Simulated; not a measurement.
# In on the Ca site in CaO: how the atoms around it move

In on the Ca site in CaO, a crystal with space group Fm3̄m: charge state +1, in a supercell of 54 atoms. The atoms were relaxed with r²SCAN.

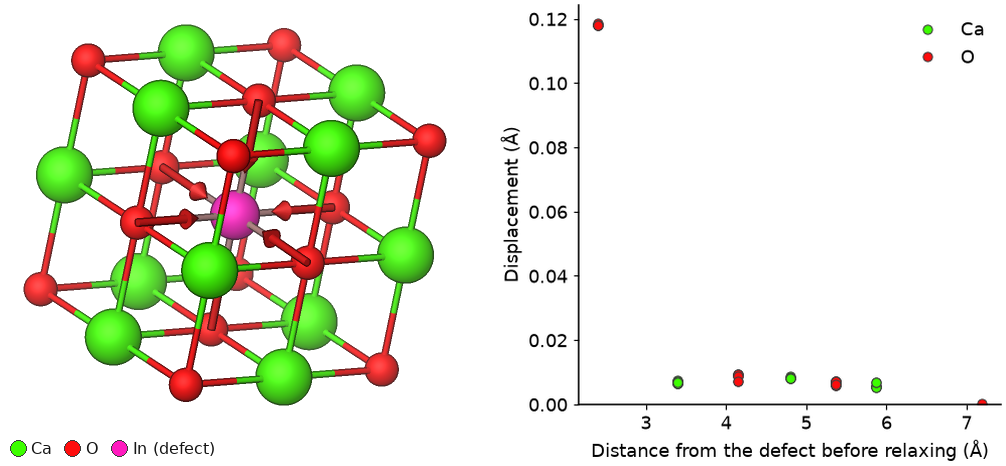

Left: the surroundings of the defect before relaxing, with arrows 13 times as long as the displacements. Right: how far each other atom moves.

The nearest neighbours of the In atom are six O. Their distance from it shrinks from 2.40 to 2.28 Å on average. The largest displacement of another atom is 0.12 Å; beyond 5.1 Å, half the shortest distance between a defect and its periodic image, no atom moves by more than 0.01 Å.

Measured cost: 88 s on 4 threads of Arm Neoverse V1, shared host (relaxation of atoms, r2SCAN, Ca26InO27, 54 atoms, charge +1, k-mesh 1×1×1, cutoff 500 eV).
